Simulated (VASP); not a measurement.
Run report: NaH, single-point calculation

NaH (2 atoms in the cell), computed with DFT, plane waves, PAW, settings varied from a PBE run (VASP 6.6.1).

The structure derives from an entry of the Crystallography Open Database. The geometry comes from this level: r2SCAN (a point of a series of strains).

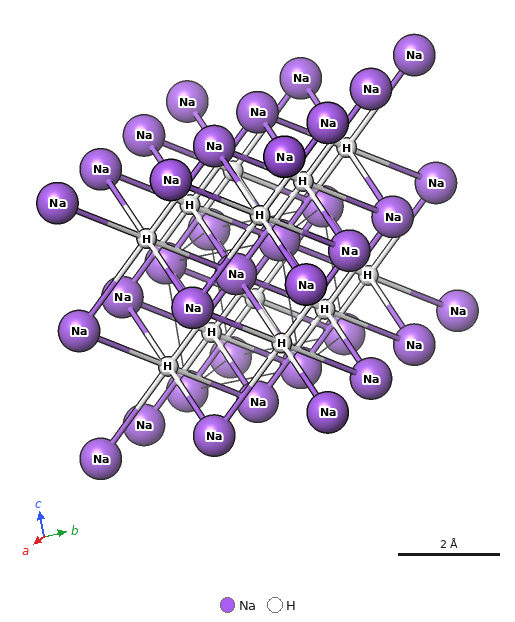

The structure as given in the input (ball-and-stick view of the reduced cell, repeated 3 × 2 × 2, seen slightly off an axis). An atom can appear more than once, as a periodic image.

INCAR:
```
ENCUT = 520.000000
SIGMA = 0.020000
EDIFF = 1.00e-07
GGA = PE
PREC = Accurate
IBRION = -1
ISIF = 2
ISMEAR = -1
NBANDS = 11
NSW = 0
LASPH = .TRUE.
LCHARG = .FALSE.
LWAVE = .FALSE.
LREAL = .FALSE.
IVDW = 12
NELM = 91
```

KPOINTS:
```
KPOINTS created by Atomic Simulation Environment
0
Gamma
10 10 10
0 0 0
```

POSCAR:
```
Na H
 1.0000000000000000
    -0.0136658163749999    2.3975116422250000    2.3975116422248575
     2.3975116422250000   -0.0136658163749999    2.3975116422248575
     2.3838458258999999    2.3838458258999999    0.0000000000497152
 Na  H
   1   1
Cartesian
  0.0000000000000000  0.0000000000000000  0.0000000000000000
  2.3838458258749999  2.3838458258749999  2.3975116422497149
```

Launched with:
```bash
mpirun -np 1 vasp_std
```

OSZICAR:
```
N       E                     dE             d eps       ncg     rms          rms(c)
DAV:   1     0.362500972670E+02    0.36250E+02   -0.46361E+03  3780   0.758E+02
DAV:   2    -0.418610799898E+01   -0.40436E+02   -0.39716E+02  3957   0.191E+02
DAV:   3    -0.550726782355E+01   -0.13212E+01   -0.13194E+01  4552   0.331E+01
DAV:   4    -0.551556399116E+01   -0.82962E-02   -0.82952E-02  4382   0.261E+00
DAV:   5    -0.551563220592E+01   -0.68215E-04   -0.68214E-04  4302   0.244E-01    0.321E+00
DAV:   6    -0.517538800080E+01    0.34024E+00   -0.32479E-01  4381   0.281E+00    0.149E+00
DAV:   7    -0.508159429523E+01    0.93794E-01   -0.32366E-01  4263   0.217E+00    0.349E-01
DAV:   8    -0.508615901489E+01   -0.45647E-02   -0.99195E-03  4065   0.969E-01    0.677E-02
DAV:   9    -0.508611197033E+01    0.47045E-04   -0.11274E-03  4521   0.360E-01    0.232E-02
DAV:  10    -0.508609790158E+01    0.14069E-04   -0.61521E-05  4215   0.497E-02    0.427E-03
DAV:  11    -0.508610118353E+01   -0.32819E-05   -0.56577E-06  4257   0.108E-02    0.307E-03
DAV:  12    -0.508610114308E+01    0.40445E-07   -0.21768E-07  4395   0.312E-03
   1 F= -.53798674E+01 E0= -.53798674E+01  d E =-.352891E-12
```

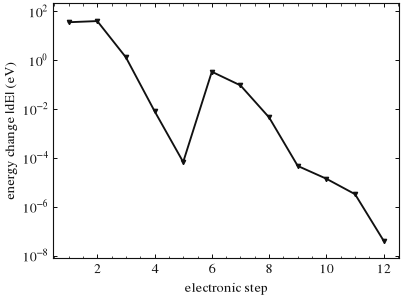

Convergence of the self-consistent field: energy change |dE| against the electronic step. It takes 12 electronic steps. The density is held fixed in the first few steps, and dE rises again when its update begins.

Parts of OUTCAR:
```
k-points           NKPTS =    171   k-points in BZ     NKDIM =    171   number of bands    NBANDS=     11

   NELECT =       8.0000    total number of electrons

   dimension x,y,z NGX =    28 NGY =   28 NGZ =   28
   dimension x,y,z NGXF=    56 NGYF=   56 NGZF=   56

  energy-cutoff  :      520.00
  volume of cell :       27.56
      direct lattice vectors                 reciprocal lattice vectors
    -0.013665816  2.397511642  2.397511642    -0.207367566  0.207367566  0.208549561
     2.397511642 -0.013665816  2.397511642     0.207367566 -0.207367566  0.208549561
     2.383845826  2.383845826  0.000000000     0.209745108  0.209745108 -0.208549561

 k-points in reciprocal lattice and weights: KPOINTS created by Atomic Simulation Env
   0.00000000  0.00000000  0.00000000       0.001
   0.10000000  0.00000000 -0.00000000       0.004
   0.20000000  0.00000000 -0.00000000       0.004
   0.30000000  0.00000000  0.00000000       0.004
   0.40000000  0.00000000 -0.00000000       0.004
   0.50000000  0.00000000  0.00000000       0.002
   0.10000000  0.10000000 -0.00000000       0.002
   0.20000000  0.10000000  0.00000000       0.004
   0.30000000  0.10000000 -0.00000000       0.004
   0.40000000  0.10000000 -0.00000000       0.004
   0.50000000  0.10000000 -0.00000000       0.004
  -0.40000000  0.10000000 -0.00000000       0.004
  -0.30000000  0.10000000  0.00000000       0.004
  -0.20000000  0.10000000  0.00000000       0.004
  -0.10000000  0.10000000  0.00000000       0.002
   0.20000000  0.20000000 -0.00000000       0.002
   0.30000000  0.20000000 -0.00000000       0.004
   0.40000000  0.20000000  0.00000000       0.004
   0.50000000  0.20000000  0.00000000       0.004
  -0.40000000  0.20000000 -0.00000000       0.004
  -0.30000000  0.20000000 -0.00000000       0.004
  -0.20000000  0.20000000  0.00000000       0.002
   0.30000000  0.30000000  0.00000000       0.002
   0.40000000  0.30000000 -0.00000000       0.004
   0.50000000  0.30000000  0.00000000       0.004
  -0.40000000  0.30000000 -0.00000000       0.004
  -0.30000000  0.30000000  0.00000000       0.002
   0.40000000  0.40000000 -0.00000000       0.002
   0.50000000  0.40000000  0.00000000       0.004
  -0.40000000  0.40000000  0.00000000       0.002
   0.50000000  0.50000000 -0.00000000       0.001
  -0.00000000 -0.00000000  0.10000000       0.004
   0.10000000 -0.00000000  0.10000000       0.004
   0.20000000 -0.00000000  0.10000000       0.008
   0.30000000  0.00000000  0.10000000       0.008
   0.40000000 -0.00000000  0.10000000       0.008
   0.50000000  0.00000000  0.10000000       0.008
  -0.40000000  0.00000000  0.10000000       0.008
  -0.30000000 -0.00000000  0.10000000       0.008
  -0.20000000 -0.00000000  0.10000000       0.008
  -0.10000000 -0.00000000  0.10000000       0.008
   0.20000000  0.20000000  0.10000000       0.004
   0.30000000  0.20000000  0.10000000       0.008
   0.40000000  0.20000000  0.10000000       0.008
   0.50000000  0.20000000  0.10000000       0.008
  -0.40000000  0.20000000  0.10000000       0.008
  -0.30000000  0.20000000  0.10000000       0.008
  -0.20000000  0.20000000  0.10000000       0.008
  -0.10000000  0.20000000  0.10000000       0.004
   0.30000000  0.30000000  0.10000000       0.004
   0.40000000  0.30000000  0.10000000       0.008
   0.50000000  0.30000000  0.10000000       0.008
  -0.40000000  0.30000000  0.10000000       0.008
  -0.30000000  0.30000000  0.10000000       0.008
  -0.20000000  0.30000000  0.10000000       0.004
   0.40000000  0.40000000  0.10000000       0.004
   0.50000000  0.40000000  0.10000000       0.008
  -0.40000000  0.40000000  0.10000000       0.008
  -0.30000000  0.40000000  0.10000000       0.004
   0.50000000  0.50000000  0.10000000       0.004
  -0.40000000  0.50000000  0.10000000       0.004
  -0.00000000 -0.00000000  0.20000000       0.004
   0.10000000 -0.00000000  0.20000000       0.008
   0.20000000 -0.00000000  0.20000000       0.004
   0.30000000 -0.00000000  0.20000000       0.008
   0.40000000 -0.00000000  0.20000000       0.008
   0.50000000  0.00000000  0.20000000       0.008
  -0.40000000 -0.00000000  0.20000000       0.008
  -0.30000000 -0.00000000  0.20000000       0.008
  -0.20000000 -0.00000000  0.20000000       0.008
  -0.10000000 -0.00000000  0.20000000       0.008
   0.10000000  0.10000000  0.20000000       0.002
   0.30000000  0.10000000  0.20000000       0.008
   0.40000000  0.10000000  0.20000000       0.008
   0.50000000  0.10000000  0.20000000       0.008
  -0.40000000  0.10000000  0.20000000       0.004
   0.30000000  0.30000000  0.20000000       0.004
   0.40000000  0.30000000  0.20000000       0.008
   0.50000000  0.30000000  0.20000000       0.008
  -0.40000000  0.30000000  0.20000000       0.008
  -0.30000000  0.30000000  0.20000000       0.008
  -0.20000000  0.30000000  0.20000000       0.008
  -0.10000000  0.30000000  0.20000000       0.004
   0.40000000  0.40000000  0.20000000       0.004
   0.50000000  0.40000000  0.20000000       0.008
  -0.40000000  0.40000000  0.20000000       0.008
  -0.30000000  0.40000000  0.20000000       0.008
  -0.20000000  0.40000000  0.20000000       0.004
   0.50000000  0.50000000  0.20000000       0.004
  -0.40000000  0.50000000  0.20000000       0.008
  -0.30000000  0.50000000  0.20000000       0.004
  -0.40000000 -0.40000000  0.20000000       0.002
  -0.00000000 -0.00000000  0.30000000       0.004
   0.10000000 -0.00000000  0.30000000       0.008
   0.20000000 -0.00000000  0.30000000       0.008
   0.30000000 -0.00000000  0.30000000       0.004
   0.40000000 -0.00000000  0.30000000       0.008
   0.50000000 -0.00000000  0.30000000       0.008
  -0.40000000 -0.00000000  0.30000000       0.008
  -0.30000000 -0.00000000  0.30000000       0.008
  -0.20000000 -0.00000000  0.30000000       0.008
  -0.10000000 -0.00000000  0.30000000       0.008
   0.10000000  0.10000000  0.30000000       0.004
   0.20000000  0.10000000  0.30000000       0.004
   0.40000000  0.10000000  0.30000000       0.008
   0.50000000  0.10000000  0.30000000       0.008
  -0.40000000  0.10000000  0.30000000       0.008
  -0.30000000  0.10000000  0.30000000       0.008
  -0.20000000  0.10000000  0.30000000       0.008
  -0.10000000  0.10000000  0.30000000       0.008
   0.40000000  0.40000000  0.30000000       0.004
   0.50000000  0.40000000  0.30000000       0.008
  -0.40000000  0.40000000  0.30000000       0.008
  -0.30000000  0.40000000  0.30000000       0.008
  -0.20000000  0.40000000  0.30000000       0.008
  -0.10000000  0.40000000  0.30000000       0.004
   0.50000000  0.50000000  0.30000000       0.004
  -0.40000000  0.50000000  0.30000000       0.008
  -0.30000000  0.50000000  0.30000000       0.008
  -0.20000000  0.50000000  0.30000000       0.004
  -0.40000000 -0.40000000  0.30000000       0.004
  -0.30000000 -0.40000000  0.30000000       0.004
  -0.00000000 -0.00000000  0.40000000       0.004
   0.10000000 -0.00000000  0.40000000       0.008
   0.20000000 -0.00000000  0.40000000       0.008
   0.30000000 -0.00000000  0.40000000       0.008
   0.40000000 -0.00000000  0.40000000       0.004
   0.50000000  0.00000000  0.40000000       0.008
  -0.40000000  0.00000000  0.40000000       0.008
  -0.30000000 -0.00000000  0.40000000       0.008
  -0.20000000 -0.00000000  0.40000000       0.008
  -0.10000000 -0.00000000  0.40000000       0.008
   0.10000000  0.10000000  0.40000000       0.004
   0.20000000  0.10000000  0.40000000       0.008
   0.30000000  0.10000000  0.40000000       0.004
   0.50000000  0.10000000  0.40000000       0.008
  -0.40000000  0.10000000  0.40000000       0.008
  -0.30000000  0.10000000  0.40000000       0.008
  -0.20000000  0.10000000  0.40000000       0.008
  -0.10000000  0.10000000  0.40000000       0.008
   0.20000000  0.20000000  0.40000000       0.002
   0.50000000  0.20000000  0.40000000       0.008
  -0.40000000  0.20000000  0.40000000       0.008
  -0.30000000  0.20000000  0.40000000       0.004
   0.50000000  0.50000000  0.40000000       0.004
  -0.40000000  0.50000000  0.40000000       0.008
  -0.30000000  0.50000000  0.40000000       0.008
  -0.20000000  0.50000000  0.40000000       0.008
  -0.10000000  0.50000000  0.40000000       0.004
  -0.40000000 -0.40000000  0.40000000       0.004
  -0.30000000 -0.40000000  0.40000000       0.008
  -0.20000000 -0.40000000  0.40000000       0.004
  -0.30000000 -0.30000000  0.40000000       0.002
  -0.00000000 -0.00000000  0.50000000       0.002
   0.10000000 -0.00000000  0.50000000       0.008
   0.20000000 -0.00000000  0.50000000       0.008
   0.30000000 -0.00000000  0.50000000       0.008
   0.40000000 -0.00000000  0.50000000       0.008
   0.50000000 -0.00000000  0.50000000       0.002
   0.10000000  0.10000000  0.50000000       0.004
   0.20000000  0.10000000  0.50000000       0.008
   0.30000000  0.10000000  0.50000000       0.008
   0.40000000  0.10000000  0.50000000       0.004
  -0.40000000  0.10000000  0.50000000       0.004
  -0.30000000  0.10000000  0.50000000       0.008
  -0.20000000  0.10000000  0.50000000       0.008
  -0.10000000  0.10000000  0.50000000       0.004
   0.20000000  0.20000000  0.50000000       0.004
   0.30000000  0.20000000  0.50000000       0.004
  -0.30000000  0.20000000  0.50000000       0.004
  -0.20000000  0.20000000  0.50000000       0.004

 E-fermi :  -0.5699

 k-point     1 :       0.0000    0.0000    0.0000
  band No.  band energies     occupation
      1     -23.1011      2.00000
      2     -23.1002      2.00000
      3     -23.0993      2.00000
      4      -4.7221      2.00000
      5       9.5858      0.00000
      6      14.6042      0.00000
      7      14.7415      0.00000
      8      14.8751      0.00000
      9      15.5201      0.00000
     10      15.6357      0.00000
     11      15.7906      0.00000

 k-point     2 :       0.1000    0.0000   -0.0000
  band No.  band energies     occupation
      1     -23.1094      2.00000
      2     -23.1023      2.00000
      3     -23.1010      2.00000
      4      -4.5478      2.00000
      5       8.9865      0.00000
      6      12.5435      0.00000
      7      14.0936      0.00000
      8      14.2594      0.00000
      9      16.3118      0.00000
     10      16.5263      0.00000
     11      16.6222      0.00000

 k-point     3 :       0.2000    0.0000   -0.0000
  band No.  band energies     occupation
      1     -23.1347      2.00000
      2     -23.1053      2.00000
      3     -23.1038      2.00000
      4      -4.0413      2.00000
      5       7.2856      0.00000
      6      11.0795      0.00000
      7      13.3948      0.00000
      8      13.5429      0.00000
      9      16.8583      0.00000
     10      16.9560      0.00000
     11      17.5980      0.00000

 k-point     4 :       0.3000    0.0000    0.0000
  band No.  band energies     occupation
      1     -23.1656      2.00000
      2     -23.1091      2.00000
      3     -23.1073      2.00000
      4      -3.2648      2.00000
      5       5.2187      0.00000
      6      10.3810      0.00000
      7      12.8897      0.00000
      8      13.0199      0.00000
      9      16.3102      0.00000
     10      16.3875      0.00000
     11      18.3073      0.00000

 k-point     5 :       0.4000    0.0000   -0.0000
  band No.  band energies     occupation
      1     -23.1904      2.00000
      2     -23.1121      2.00000
      3     -23.1102      2.00000
      4      -2.3931      2.00000
      5       3.4847      0.00000
      6      10.0465      0.00000
      7      12.5892      0.00000
      8      12.7057      0.00000
      9      15.7897      0.00000
     10      15.8808      0.00000
     11      18.3012      0.00000

 [... the levels of 165 k-points are left out ...]

 k-point   171 :      -0.2000    0.2000    0.5000
  band No.  band energies     occupation
      1     -23.1718      2.00000
      2     -23.1544      2.00000
      3     -23.1324      2.00000
      4      -1.1404      2.00000
      5       4.6220      0.00000
      6       5.3715      0.00000
      7       8.0978      0.00000
      8      15.1417      0.00000
      9      16.3909      0.00000
     10      17.6117      0.00000
     11      19.3326      0.00000

  Total      -0.20331    -0.20331    -0.20411     0.04418     0.00000     0.00000
  in kB     -11.81853   -11.81853   -11.86537     2.56849     0.00000     0.00000
  external pressure =      -11.83 kB  Pullay stress =        0.00 kB

 POSITION                                       TOTAL-FORCE (eV/Angst)
 -----------------------------------------------------------------------------------
      0.00000      0.00000      0.00000         0.000000      0.000000      0.000000
      2.38385      2.38385      2.39751         0.000000      0.000000     -0.000000
 -----------------------------------------------------------------------------------
    total drift:                               -0.000000     -0.000000     -0.000000

  FREE ENERGIE OF THE ION-ELECTRON SYSTEM (eV)
  ---------------------------------------------------
  free  energy   TOTEN  =        -5.3798673628 eV

  energy  without entropy=       -5.3798673628  energy(sigma->0) =       -5.37986736
```

Summary:

```json
{"quantity": "outcome", "value": "converged"}
{"quantity": "space group (tolerance 0.01 Å)", "value": "Immm (71)"}
{"quantity": "electrons treated", "value": "8"}
{"quantity": "free energy", "value": "−5.3799 eV"}
{"quantity": "Fermi energy", "value": "−0.570 eV"}
{"quantity": "band gap", "value": "3.78 eV"}
{"quantity": "pressure", "value": "−1.18 GPa"}
{"quantity": "largest force (length of the vector)", "value": "under 0.001 eV/Å"}
{"quantity": "hardware", "value": "1 CPU thread, shared host"}
{"quantity": "wall time", "value": "32 s"}
{"quantity": "peak memory", "value": "0.18 GiB"}
```

Notes:

Settings chosen away from the usual ones: IVDW = 12; NELM = 91.

Hardware used: one MPI rank of Intel Xeon Platinum 8488C. The machine was shared with other jobs.
